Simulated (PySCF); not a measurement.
**How the numerical set-up moves the result for AlI⁺**

Which parts of the numerical set-up matter for AlI⁺? Each run edits the base script.

Computed with PySCF 2.14.0. Level: method and basis as typed in the scripts.

8 further runs of the same task are left out: 1 for a known fault of the program, 7 that didn't finish.

### Step 1. The system as given

AlI⁺: 2 atoms, charge 1, spin multiplicity 2.

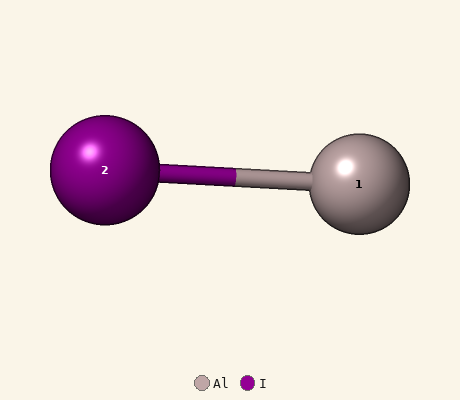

Start geometry, drawn with aluminium light grey, iodine purple; atoms are numbered from 1 in the order of the file.

### Step 2. The run that the others are compared with

input.py reads:

```python
from pyscf import gto, dft

mol = gto.M(
    atom='Al 0 0 0; I 0 0 2.735',
    basis='def2-svp',
    ecp={'I': 'def2-svp'},
    charge=1,
    spin=1,
    symmetry=True,
    verbose=4,
)
mf = dft.UKS(mol, xc='r2scan')
mf.kernel()
mf.dip_moment()
print('orbital energies (hartree):', [e[max(0, n-3):n+3].round(4) for e, n in zip(mf.mo_energy, mol.nelec)])
```

The run is started by

```sh
$ OMP_NUM_THREADS=1 python input.py
```

Its log is not repeated here.

Base result: E(SCF) = -539.846491 Eh, 14 cycles, ⟨S²⟩ = 0.764.

The bond length is a typed value, not an optimised one. The dipole of an ion depends on the origin.

### Step 3. Lanl2dz

Run 1 changes basis set: def2-svp → lanl2dz. The core potential changes with it: totals don't compare.

input.py: that of step 2 with these lines changed.

```diff
@@ -4,4 +4,4 @@
     atom='Al 0 0 0; I 0 0 2.735',
-    basis='def2-svp',
-    ecp={'I': 'def2-svp'},
+    basis='lanl2dz',
+    ecp={'Al': 'lanl2dz', 'I': 'lanl2dz'},
     charge=1,
```

The run is started by

```sh
$ OMP_NUM_THREADS=1 python input.py
```

The log of the run (excerpt; [...] marks lines left out):

```text
[lines on the frontier levels of each cycle are left out]
PySCF version 2.14.0

[INPUT] verbose = 4
[INPUT] num. atoms = 2
[INPUT] num. electrons = 9
[INPUT] charge = 1
[INPUT] spin (= nelec alpha-beta = 2S) = 1
[INPUT] symmetry True subgroup None
[INPUT] Mole.unit = angstrom
[INPUT] Symbol           X                Y                Z      unit          X                Y                Z       unit  Magmom
[INPUT]  1 Al     0.000000000000   0.000000000000   0.000000000000 AA    0.000000000000   0.000000000000   0.000000000000 Bohr   0.0
[INPUT]  2 I      0.000000000000   0.000000000000   2.735000000000 AA    0.000000000000   0.000000000000   5.168400950685 Bohr   0.0

nuclear repulsion = 4.06315225934918
point group symmetry = Coov
symmetry origin: [0.         0.         4.15038258]
symmetry axis x: [1. 0. 0.]
symmetry axis y: [0. 1. 0.]
symmetry axis z: [0. 0. 1.]
num. orbitals of irrep A1 = 8
num. orbitals of irrep E1x = 4
num. orbitals of irrep E1y = 4
number of shells = 8
number of NR pGTOs = 24
number of NR cGTOs = 16
basis = lanl2dz
ecp = {'Al': 'lanl2dz', 'I': 'lanl2dz'}

******** <class 'pyscf.dft.uks_symm.SymAdaptedUKS'> ********
method = SymAdaptedUKS
initial guess = minao
damping factor = 0
level_shift factor = 0
DIIS = <class 'pyscf.scf.diis.CDIIS'>
diis_start_cycle = 1
diis_space = 8
diis_damp = 0
SCF conv_tol = 1e-09
SCF conv_tol_grad = None
SCF max_cycles = 50
direct_scf = True
direct_scf_tol = 1e-13
number electrons alpha = 5  beta = 4
XC library pyscf.dft.libxc version 7.0.0
    S. Lehtola, C. Steigemann, M. J.T. Oliveira, and M. A.L. Marques.,  SoftwareX 7, 1–5 (2018)
XC functionals = r2scan
    J. W. Furness, A. D. Kaplan, J. Ning, J. P. Perdew, and J. Sun.,  J. Phys. Chem. Lett. 11, 8208-8215 (2020)
    J. W. Furness, A. D. Kaplan, J. Ning, J. P. Perdew, and J. Sun.,  J. Phys. Chem. Lett. 11, 9248-9248 (2020)
    J. W. Furness, A. D. Kaplan, J. Ning, J. P. Perdew, and J. Sun.,  J. Phys. Chem. Lett. 11, 8208-8215 (2020)
    J. W. Furness, A. D. Kaplan, J. Ning, J. P. Perdew, and J. Sun.,  J. Phys. Chem. Lett. 11, 9248-9248 (2020)
radial grids:
    Treutler-Ahlrichs [JCP 102, 346 (1995); DOI:10.1063/1.469408] (M4) radial grids

becke partition: Becke, JCP 88, 2547 (1988); DOI:10.1063/1.454033
pruning grids: <function nwchem_prune>
grids dens level: 3
symmetrized grids: True
atomic radii adjust function: <function treutler_atomic_radii_adjust>
small_rho_cutoff = 0
Freeze 0 electrons in irreps []
    9 free electrons in irreps A1 E1x E1y
Set gradient conv threshold to 3.16228e-05
tot grids = 41144
init E= -9.52889289420568

cycle= 1 E= -12.8643642105804  delta_E= -3.34  |g|= 0.402  |ddm|=  2.8
cycle= 2 E= -12.7528462900007  delta_E= 0.112  |g|= 0.399  |ddm|= 1.44
cycle= 3 E= -13.0826286917131  delta_E= -0.33  |g|= 0.0542  |ddm|= 0.955
cycle= 4 E= -13.0877299966287  delta_E= -0.0051  |g|= 0.0176  |ddm|= 0.145
cycle= 5 E= -13.0883480105475  delta_E= -0.000618  |g|= 0.00336  |ddm|= 0.0424
cycle= 6 E= -13.0883835324794  delta_E= -3.55e-05  |g|= 0.00239  |ddm|= 0.0146
cycle= 7 E= -13.0883937067423  delta_E= -1.02e-05  |g|= 0.00024  |ddm|= 0.00475
cycle= 8 E= -13.0883938719029  delta_E= -1.65e-07  |g|= 0.000126  |ddm|= 0.000995
cycle= 9 E= -13.0883939010028  delta_E= -2.91e-08  |g|= 1.68e-05  |ddm|= 0.000305
cycle= 10 E= -13.0883939015629  delta_E= -5.6e-10  |g|= 4.6e-07  |ddm|= 5.04e-05
Extra cycle  E= -13.0883939015635  delta_E= -5.76e-13  |g|= 1.38e-07  |ddm|= 1.71e-06
converged SCF energy = -13.0883939015635  <S^2> = 0.762096  2S+1 = 2.0120596

WARN: System has nonzero charge 1; the dipole moment is origin-dependent.
Location of origin: [0. 0. 0.]

Dipole moment(X, Y, Z, Debye):  0.00000,  0.00000,  1.59224
orbital energies (hartree): [array([-0.4945, -0.4652, -0.4652, -0.3373, -0.3373, -0.2637]), array([-0.5737, -0.4578, -0.4578, -0.4279, -0.305 , -0.305 ])]
```

Wall time 1.4 s (1 thread of Intel Xeon 6975P-C, shared host).

Outcome: E(SCF) = -13.088394 Eh, 10 cycles, ⟨S²⟩ = 0.762.

### Step 4. X2c-svpall (core potential off, X2C on)

Run 2 changes basis set: def2-svp → x2c-svpall; core potential: on → off; spin-free X2C: off → on. The core potential changes with it: totals don't compare.

input.py: that of step 2 with these lines changed.

```diff
@@ -4,4 +4,3 @@
     atom='Al 0 0 0; I 0 0 2.735',
-    basis='def2-svp',
-    ecp={'I': 'def2-svp'},
+    basis='x2c-svpall',
     charge=1,
@@ -12,2 +11,3 @@
 mf = dft.UKS(mol, xc='r2scan')
+mf = mf.sfx2c1e()
 mf.kernel()
```

The run is started by

```sh
$ OMP_NUM_THREADS=1 python input.py
```

The log of the run (excerpt; [...] marks lines left out):

```text
[lines on the frontier levels of each cycle are left out]
[... 4 set-up lines left out, the same as in an earlier log ...]
[INPUT] num. electrons = 65
[... 8 set-up lines left out, the same as in an earlier log ...]
nuclear repulsion = 133.310090794837
[... 5 set-up lines left out, the same as in an earlier log ...]
num. orbitals of irrep A1 = 22
num. orbitals of irrep E1x = 12
num. orbitals of irrep E1y = 12
num. orbitals of irrep E2x = 4
num. orbitals of irrep E2y = 4
number of shells = 6
number of NR pGTOs = 141
number of NR cGTOs = 54
basis = x2c-svpall
ecp = {}
[... 1 set-up line left out, the same as in an earlier log ...]
******** <class 'pyscf.x2c.sfx2c1e.sfX2C1eSymAdaptedUKS'> ********
method = sfX2C1eSymAdaptedUKS
[... 12 set-up lines left out, the same as in an earlier log ...]
number electrons alpha = 33  beta = 32
[... 17 set-up lines left out, the same as in an earlier log ...]
******** <class 'pyscf.x2c.sfx2c1e.SpinFreeX2CHelper'> ********
approx = 1e
xuncontract = 1
[... 1 set-up line left out, the same as in an earlier log ...]
    65 free electrons in irreps A1 E1x E1y E2x E2y
[... 2 set-up lines left out, the same as in an earlier log ...]
init E= -7357.63414274535

cycle= 1 E= -7357.39523779114  delta_E= 0.239  |g|= 0.238  |ddm|= 1.23

cycle= 2 E= -7355.60279461985  delta_E= 1.79  |g|= 1.24  |ddm|= 2.51
cycle= 3 E= -7357.45661388147  delta_E= -1.85  |g|= 0.137  |ddm|= 2.01
cycle= 4 E= -7357.47473660669  delta_E= -0.0181  |g|= 0.0321  |ddm|= 0.234
cycle= 5 E= -7357.47591768703  delta_E= -0.00118  |g|= 0.00983  |ddm|= 0.077
cycle= 6 E= -7357.47606437273  delta_E= -0.000147  |g|= 0.00288  |ddm|= 0.0323
cycle= 7 E= -7357.47608260167  delta_E= -1.82e-05  |g|= 0.000923  |ddm|= 0.0139
cycle= 8 E= -7357.47608469374  delta_E= -2.09e-06  |g|= 0.000132  |ddm|= 0.00456
cycle= 9 E= -7357.47608472405  delta_E= -3.03e-08  |g|= 7.43e-05  |ddm|= 0.000785
cycle= 10 E= -7357.47608473088  delta_E= -6.83e-09  |g|= 6.69e-06  |ddm|= 0.000196
cycle= 11 E= -7357.47608473094  delta_E= -6.37e-11  |g|= 1.83e-06  |ddm|= 2.37e-05
Extra cycle  E= -7357.47608473094  delta_E= 1.82e-12  |g|= 2.13e-06  |ddm|= 4.38e-06
converged SCF energy = -7357.47608473094  <S^2> = 0.76399049  2S+1 = 2.0139419
Dipole moment(X, Y, Z, Debye): -0.00000, -0.00000,  1.92665
orbital energies (hartree): [array([-0.4826, -0.4533, -0.4533, -0.3234, -0.3234, -0.2528]), array([-0.5571, -0.4474, -0.4474, -0.42  , -0.2933, -0.2933])]
```

Wall time 5.5 s (1 thread of Intel Xeon 6975P-C, shared host).

Outcome: E(SCF) = -7357.476085 Eh, 11 cycles, ⟨S²⟩ = 0.764.

### Step 5. Cartesian functions on

Run 3 changes Cartesian functions: off → on.

input.py: that of step 2 with these lines changed.

```diff
@@ -9,2 +9,3 @@
     symmetry=True,
+    cart=True,
     verbose=4,
```

The run is started by

```sh
$ OMP_NUM_THREADS=1 python input.py
```

The log of the run (excerpt; [...] marks lines left out):

```text
[lines on the frontier levels of each cycle are left out]
WARN: This version does not support symmetry Coov for cartesian GTO basis. Its subgroup C2v is used
[... 5 set-up lines left out, the same as in an earlier log ...]
[INPUT] num. electrons = 37
[... 4 set-up lines left out, the same as in an earlier log ...]
[INPUT] Cartesian GTO integrals (6d 10f)
[... 4 set-up lines left out, the same as in an earlier log ...]
nuclear repulsion = 62.8821182994516
point group symmetry = Coov, use subgroup C2v
[... 4 set-up lines left out, the same as in an earlier log ...]
num. orbitals of irrep A1 = 24
num. orbitals of irrep A2 = 3
num. orbitals of irrep B1 = 10
num. orbitals of irrep B2 = 10
number of shells = 18
number of NR pGTOs = 104
number of NR cGTOs = 47
basis = def2-svp
ecp = {'I': 'def2-svp'}
[... 15 set-up lines left out, the same as in an earlier log ...]
number electrons alpha = 19  beta = 18
[... 17 set-up lines left out, the same as in an earlier log ...]
    37 free electrons in irreps A1 A2 B1 B2
[... 2 set-up lines left out, the same as in an earlier log ...]
init E= -507.615229157933

cycle= 1 E= -537.704026665217  delta_E= -30.1  |g|= 2.39  |ddm|= 10.7
cycle= 2 E= -531.577095891727  delta_E= 6.13  |g|= 2.92  |ddm|= 6.14
cycle= 3 E= -539.166488927343  delta_E= -7.59  |g|= 0.711  |ddm|= 4.57

cycle= 4 E= -537.196508261016  delta_E= 1.97  |g|= 1.41  |ddm|= 3.22
cycle= 5 E= -539.819342448594  delta_E= -2.62  |g|= 0.189  |ddm|= 2.11
cycle= 6 E= -539.839194390489  delta_E= -0.0199  |g|= 0.111  |ddm|= 0.375
cycle= 7 E= -539.852504972008  delta_E= -0.0133  |g|= 0.0204  |ddm|= 0.197
cycle= 8 E= -539.853282004449  delta_E= -0.000777  |g|= 0.0118  |ddm|= 0.0801
cycle= 9 E= -539.853473763508  delta_E= -0.000192  |g|= 0.00269  |ddm|= 0.0316
cycle= 10 E= -539.853489139176  delta_E= -1.54e-05  |g|= 0.000721  |ddm|= 0.0105
cycle= 11 E= -539.853489874325  delta_E= -7.35e-07  |g|= 5.6e-05  |ddm|= 0.00205
cycle= 12 E= -539.853489882821  delta_E= -8.5e-09  |g|= 2.74e-05  |ddm|= 0.000316
cycle= 13 E= -539.853489883943  delta_E= -1.12e-09  |g|= 1.47e-06  |ddm|= 8.43e-05
cycle= 14 E= -539.853489883947  delta_E= -3.3e-12  |g|= 3.13e-07  |ddm|= 5.22e-06
Extra cycle  E= -539.853489883946  delta_E= 1.02e-12  |g|= 5.85e-07  |ddm|= 1.53e-06
converged SCF energy = -539.853489883946  <S^2> = 0.7639199  2S+1 = 2.0138718

WARN: System has nonzero charge 1; the dipole moment is origin-dependent.
Location of origin: [0. 0. 0.]

Dipole moment(X, Y, Z, Debye):  0.00000,  0.00000,  1.83955
orbital energies (hartree): [array([-0.4839, -0.4546, -0.4546, -0.3255, -0.3255, -0.2565]), array([-0.5593, -0.4486, -0.4486, -0.4213, -0.2956, -0.2956])]
```

Run time: 3.6 s. Hardware: 1 thread of Intel Xeon 6975P-C, shared host.

This run: E(SCF) = -539.853490 Eh (-0.1905 eV from the base), 14 cycles, ⟨S²⟩ = 0.764.

### Step 6. All runs together

```
                                    run  E(SCF) (hartree)  from base (eV)  cycles  gap, α spin (eV)  functions
                                   base       -539.846491               0      14              3.50         44
                                lanl2dz        -13.088394  not comparable      10              3.48         16
x2c-svpall (core potential off, X2C on)      -7357.476085  not comparable      11              3.53         54
                 Cartesian functions on       -539.853490         -0.1905      14              3.51         47
```

Wall time on 1 thread of Intel Xeon 6975P-C, shared host, start-up included: base 3.4 s; lanl2dz 1.4 s; x2c-svpall (core potential off, X2C on) 5.5 s; Cartesian functions on 3.6 s.

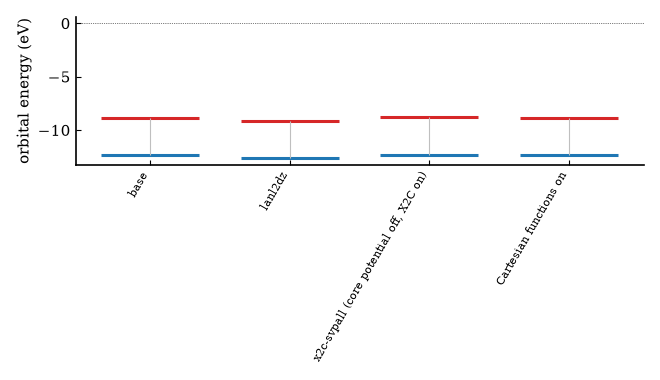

Frontier levels by run: filled blue, empty red. Open-shell runs show the α spin alone.

Total energies from different bases, Hamiltonians or methods carry different errors, so properties are taken as differences within one set-up.
